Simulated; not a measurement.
# Run report: ZnCu, single-point calculation

ZnCu (Pm-3m, 2 atoms in the cell), computed with DFT LDA, scalar-relativistic, plane waves, PAW, no spin polarisation.

The structure derives from a Materials Project entry. It belongs to a series of runs on one base structure; here: as before, with the keys of group sym set back to the reference's. Figures and captions count atoms from 1; the log counts them from 0 in places.

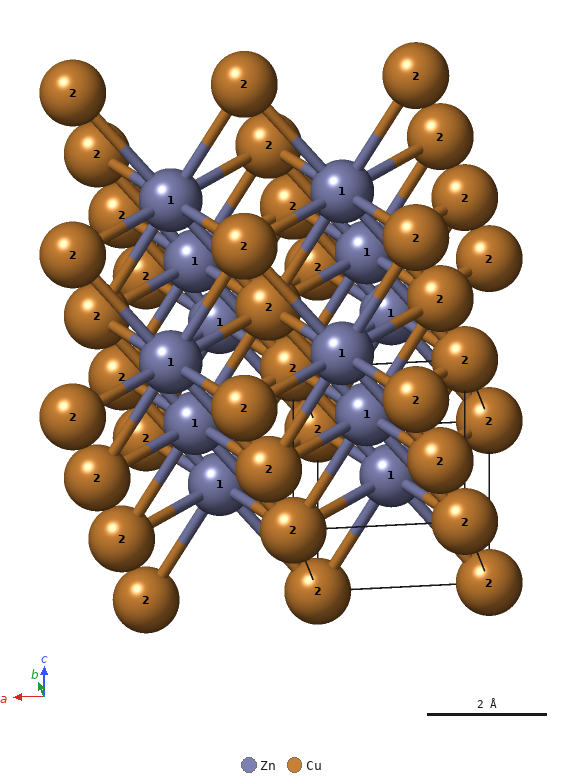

Fig. 1: The input geometry (ball-and-stick view of the cell of the calculation, repeated 2 × 3 × 2, seen at an oblique angle; atoms are numbered from 1 in the order of the input). Near neighbours in the crystal (not all of them lie inside the picture): Zn has 8 Cu at 2.53 Å; Cu has 8 Zn at 2.53 Å.

Input
```yaml
crystal:
  lattice:
    - [2.92055392, 0.0, 0.0]
    - [0.0, 2.92055392, 0.0]
    - [0.0, 0.0, 2.92055392]
  atoms:
    - { symbol: Zn, position: [0.5, 0.5, 0.5] }
    - { symbol: Cu, position: [0.0, 0.0, 0.0] }
basis:
  ecutwfc: 230
kpoints:
  mp_grid: { kspacing: 0.72 }
hamiltonian:
  xc: pw92
scf:
  occupations: { method: tetrahedron }
  lower_state_search: standard
  max_iter: 30
  convergence: { dr2_threshold: "1e-7 eV" }
output:
  forces: true
  stress: true
  eigenvalues: true
```

Run on 1 thread of an x86-64 CPU, shared host.

Run as:
```bash
dft run input.yaml --threads 1 --pin off --max-ram 1331MiB --backend cpu --events-out ev --progress --plain --runs-dir out
```

Log
```
Warning: output.forces, output.stress, relax.cell or npt_langevin: where a Kohn–Sham band that disperses or a degenerate level is filled in part under the method tetrahedron, the forces or the stress that this run publishes need not agree with its energy (scf.occupations.method in the input reference, under Limitations); prefer a smearing scheme for the forces or the stress
Warning: basis.ecutwfc = 230 eV is below the records' recommended 420 eV, and the density's cutoff is lower with it unless basis.ecutrho_ratio is high enough to keep the records' density cutoff: compare with a run at a higher cutoff
Warning: output.stress: scf.convergence.dr2_threshold = 1e-7 eV (the SCF's general default) is looser than the 2e-10 eV advised for a printed stress (1e-10 eV for each atom of the cell: 2). What an SCF threshold leaves in a stress goes as its square root, and in the free energy as the threshold itself, and one threshold admits the most on a small cell: of the crystals measured, under no hybrid functional and no lock of the moments, on runs that ended without the residual-converged pass, on stresses that held no estimate of that error, the worst erred by over 100 MPa in a component at 1e-7 eV an atom and by under 5 at 1e-10. Set scf.convergence.dr2_threshold to 2e-10 eV or tighter. The threshold is an SCF's pass mark: one that does not reach it within its budget of iterations ends unconverged, or closes short of it on a stop that the run arms, and scf.convergence.dr2_threshold's page says what that costs each kind of run
band count auto-derived: 22 (N_el = 31.0; filled up to band 16; 20 by the electrons, moments and atoms)
Engine: dft, x86_64-unknown-linux-gnu
Pseudopotentials: kind: paw
Pseudopotential: Zn, paw, valence charge 12, recommended cutoff 420 eV (normal), Zn.paw
Pseudopotential: Cu, paw, valence charge 19, recommended cutoff 420 eV (normal), Cu.paw
Functional definition: SPW92
  exchange = slater_x
  correlation = pw_c
Crystal: 2 atoms, lattice volume = 24.911 Å³
Basis set: ecut = 230 eV, 203 PW (Γ)
Bands: 22, of which v1, the nominal top of the filled ones, is band 16 counted from 1 (15 counted from 0)
Symmetry: 48 space group operations
Space group: Pm-3m (ITA 221), of the structure as read, at distance tolerance 2.9e-5 Å
k-points: 4 of 27
Non-local potential: Zn, projectors of the file, l = 0: 2, l = 1: 2, l = 2: 3, l = 3: 1
Non-local potential: Cu, projectors of the file, l = 0: 3, l = 1: 2, l = 2: 3, l = 3: 1
PAW form: soft (Blöchl's): semilocal exchange-correlation on the pseudo side does not see the compensation charge
PAW frozen core: Zn, regenerated for the run's functional, and the local potential with it (the file was generated under x = pbe(κ = 0.804, μ = 0.2195149727645171), c = pbe(β = 0.06672455060314922))
PAW frozen core: Cu, regenerated for the run's functional, and the local potential with it (the file was generated under x = pbe(κ = 0.804, μ = 0.2195149727645171), c = pbe(β = 0.06672455060314922))
PAW one-centre angular grid: Zn, 590 points (default); XC on 64 Gauss nodes
PAW one-centre angular grid: Cu, 590 points (default); XC on 64 Gauss nodes
Initial density: superposition of atomic densities (neutral atoms: chi_scale 0, normalization atom), corrected by the library's trained network
Initial wavefunctions: pseudopotential atomic-orbital guess
Functional: x = slater, c = lda
SCF iter   1: F=—  HF=-9795.992778 eV  |F-HF|=—  |Δ(HF+E_count)|=         —  Δρ=8.87e-2  dr2=8.03e-1  ethr=1.77e-3  ⟨swp⟩=3.8  Hψ=325  notcnv=0
preconditioner: auto → none  [metal: no gap  n_scr=6 (ndim 8)  ℏωp=35.7 eV  f_vac=0.000  sad-step TF]
SCF iter   2: F=—  HF=-9794.964979 eV  |F-HF|=—  |Δ(HF+E_count)|=    1.03e0  Δρ=1.18e-1  dr2=2.13e0  ethr=1.77e-3  ⟨swp⟩=2.0  Hψ=202  notcnv=0  defer=5
SCF iter   3: F=—  HF=-9794.750135 eV  |F-HF|=—  |Δ(HF+E_count)|=   2.15e-1  Δρ=3.59e-2  dr2=2.17e-1  ethr=1.77e-3  ⟨swp⟩=2.0  Hψ=164  notcnv=0  defer=5
SCF iter   4: F=—  HF=-9794.704411 eV  |F-HF|=—  |Δ(HF+E_count)|=   4.57e-2  Δρ=2.34e-2  dr2=9.68e-2  ethr=7.00e-4  ⟨swp⟩=2.5  Hψ=188  notcnv=0  defer=5
SCF iter   5: F=—  HF=-9794.679770 eV  |F-HF|=—  |Δ(HF+E_count)|=   2.46e-2  Δρ=7.14e-3  dr2=8.60e-3  ethr=3.12e-4  ⟨swp⟩=2.0  Hψ=145  notcnv=0  defer=5
SCF iter   6: F=—  HF=-9794.678261 eV  |F-HF|=—  |Δ(HF+E_count)|=   1.51e-3  Δρ=1.54e-3  dr2=4.02e-4  ethr=2.77e-5  ⟨swp⟩=2.0  Hψ=146  notcnv=0  defer=5
SCF iter   7: F=—  HF=-9794.678199 eV  |F-HF|=—  |Δ(HF+E_count)|=   6.26e-5  Δρ=1.47e-4  dr2=3.48e-6  ethr=1.30e-6  ⟨swp⟩=2.5  Hψ=142  notcnv=0  defer=5
SCF iter   8: F=—  HF=-9794.678186 eV  |F-HF|=—  |Δ(HF+E_count)|=   1.28e-5  Δρ=1.27e-5  dr2=2.77e-8  ethr=3.23e-10  ⟨swp⟩=4.2  Hψ=353  notcnv=0
SCF iter   9: F=-9794.678186 eV  HF=-9794.678186 eV  |F-HF|=5.46e-12  |Δ(HF+E_count)|=   3.99e-8  Δρ=2.05e-7  dr2=5.95e-12  ethr=8.93e-11  ⟨swp⟩=1.8  Hψ=253  notcnv=0
SCF 1 converged in 9 iterations: F = -9794.678186 eV  dr2 = 5.95e-12
  greatest PAW one-centre occupation: 1.006 electrons in one spin orbital (limit 2), on the Cu atom at site 1 (counted from 0), in its partial waves of l = 1
```

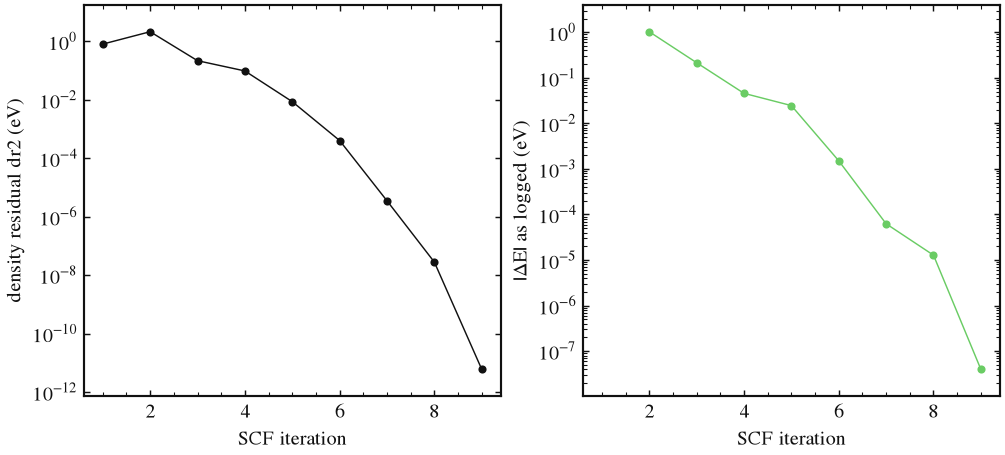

Fig. 2: Convergence of the self-consistent field: density residual dr2 and size of the energy change against the SCF iteration. The residual comes down, with one marked jump up, by a factor of about 2.5, at step 2.

```
SCF converged after 9 iterations
Stability not checked: this state was not tested for a lower state beside it, because cold or Methfessel-Paxton smearing, or corrected tetrahedra, fill the levels in a way that the test cannot read (fill_not_monotonic; see scf.lower_state_search)
Free energy (F): -9794.678186 eV
Harris-Foulkes:  -9794.678186 eV  (|F-HF|=5.46e-12)
Internal energy: -9794.701437 eV  (E = F + TS)
E sigma→0 (E₀):  -9794.678186 eV
Entropy (-TS):   0.023251 eV (11.625 meV/atom)
Fermi energy:    14.858060 eV
--- Per-component energies (eV) ---
  E_band       = -352.455444
  E_kinetic    = 443.873178
  E_local      = -5788.292688  (includes V_loc(G=0)·N_el)
  E_nonlocal   = 1090.583586
  E_hartree    = 2540.398213
  E_xc         = -224.499973
  E_vxc        = -168.836233  (∫ρ·V_xc dr)
  E_paw        = -3424.939501  (= ΣΔE_a)
  E_vpaw       = -1010.500554  (= ΣTr[D̂ρ^β])
  E_aug_tail   = -0.079321  (compensation charges beyond the density's cutoff)
  E_ewald      = -4433.751733
  E_core_change = 2.006801  (= ΣΔE_core)
  E_smearing   = 0.023251  (= −TS)
  E_closure    = 0.000000  (closes the sum)
  Σ components = -9794.678186   (vs F -9794.678186, Δ=0.00e0)
--- Forces (eV/Å), atoms counted from 1 ---
  atom   1  Zn     0.00000000     0.00000000     0.00000000
  atom   2  Cu     0.00000000     0.00000000    -0.00000000
  max |Σ_I F_I| component: 3.55e-30 eV/Å
--- Stress (GPa, compression-positive) ---
      -10.472630       0.000000       0.000000
       -0.000000     -10.472630       0.000000
        0.000000       0.000000     -10.472630
  P = ⅓ Tr σ = -10.4726 GPa (-104.726 kbar)
--- Band table (eV) ---
  k-point 0: bands = ["-99.2673", "-57.0339", "-57.0339", "-57.0339", "3.8890", "5.0433", "5.0433", "5.8088", "5.8088", "5.8088", "10.0113", "10.0113", "10.7649", "10.7649", "10.7649", "20.6089", "20.6089", "20.6089", "25.7901", "25.7901", "26.7566", "37.9928"]
  k-point 1: bands = ["-99.2001", "-57.0005", "-56.9795", "-56.9795", "5.1893", "5.2702", "5.6055", "5.6055", "5.9661", "6.1542", "9.8269", "10.0022", "10.3823", "10.3823", "11.0049", "13.4440", "23.5301", "23.5301", "27.1454", "27.6085", "30.4855", "30.4855"]
  k-point 2: bands = ["-99.2561", "-57.0637", "-57.0209", "-57.0106", "5.2040", "5.2495", "5.5556", "5.6008", "5.7488", "7.8791", "9.8889", "10.4214", "10.4439", "10.4698", "10.5970", "14.2559", "16.5135", "21.6441", "25.6890", "28.3542", "30.8870", "31.3133"]
  k-point 3: bands = ["-99.2358", "-57.0351", "-56.9973", "-56.9973", "5.2035", "5.3735", "5.3735", "5.8124", "5.8124", "8.6578", "9.8656", "9.8656", "10.8011", "10.8011", "11.8661", "17.0377", "17.0377", "18.2044", "23.3370", "23.4066", "23.4066", "28.9851"]
```

Results in brief

| quantity | value |
| --- | --- |
| outcome | converged |
| space group (tolerance 0.01 Å) | Pm-3m (221) |
| electrons treated | 31 |
| free energy | −9794.6782 eV |
| Fermi energy | 14.858 eV |
| gap on the k-point mesh | none (metallic) |
| pressure | −10.47 GPa |
| largest force (length of the vector) | under 0.001 eV/Å |
| wall time | 1.2 s |
| peak memory | 0.28 GiB |

Remarks

The program warns: the cutoff is below the recommended one; the SCF threshold is looser than advised for the printed stress; forces and stress from tetrahedron occupations may miss the slope of the energy.
